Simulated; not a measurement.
# Neighbours in V₂CuS₄, shell by shell

V₂CuS₄ in the tetragonal space group I4₁/amd; a = 6.816 Å and c = 9.696 Å. This is the relaxed structure, by PBEsol.

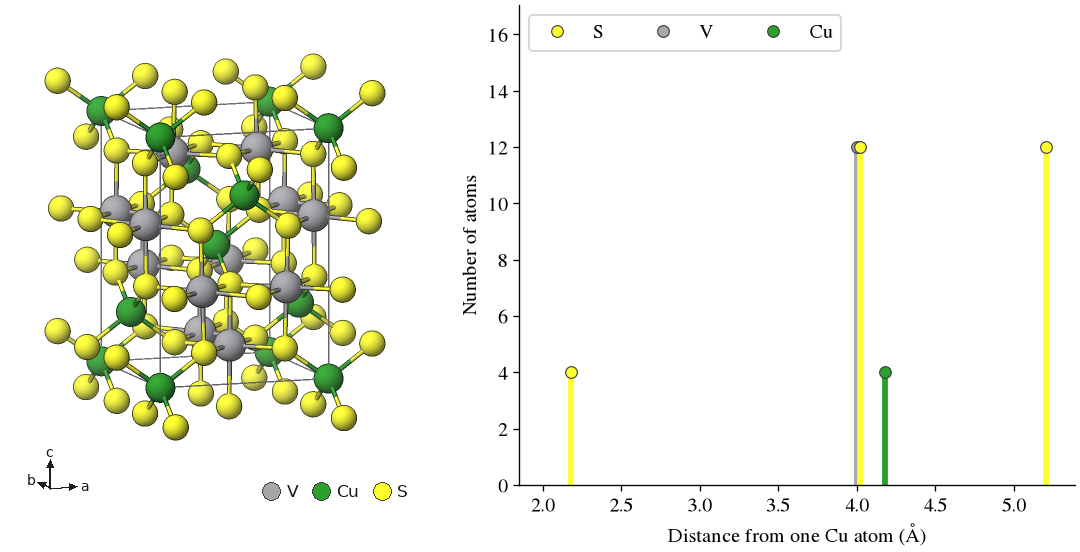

Counting outward from one Cu, the atoms come in shells: 4 S at 2.18 Å, 12 V at 4.00 Å, 12 S at 4.02 Å and 4 Cu at 4.18 Å. A pair distribution function has its peaks at these distances, each broadened by the atoms' motion. The nearest other Cu atoms lie 4.18 Å away, 1.92 times as far as the first shell.

| distance (Å) | element | atoms |
| --- | --- | --- |
| 2.178 | S | 4 |
| 4.004 | V | 12 |
| 4.020 | S | 12 |
| 4.182 | Cu | 4 |
| 5.205 | S | 12 |

The run says nothing on whether this crystal structure is the stable one.

Run time: 6.1 min on 4 threads of Arm Neoverse V2, shared host (cell relaxation, PBEsol, spin-polarised, V2CuS4, 14 atoms, k-mesh 6×6×6, cutoff 420 eV).
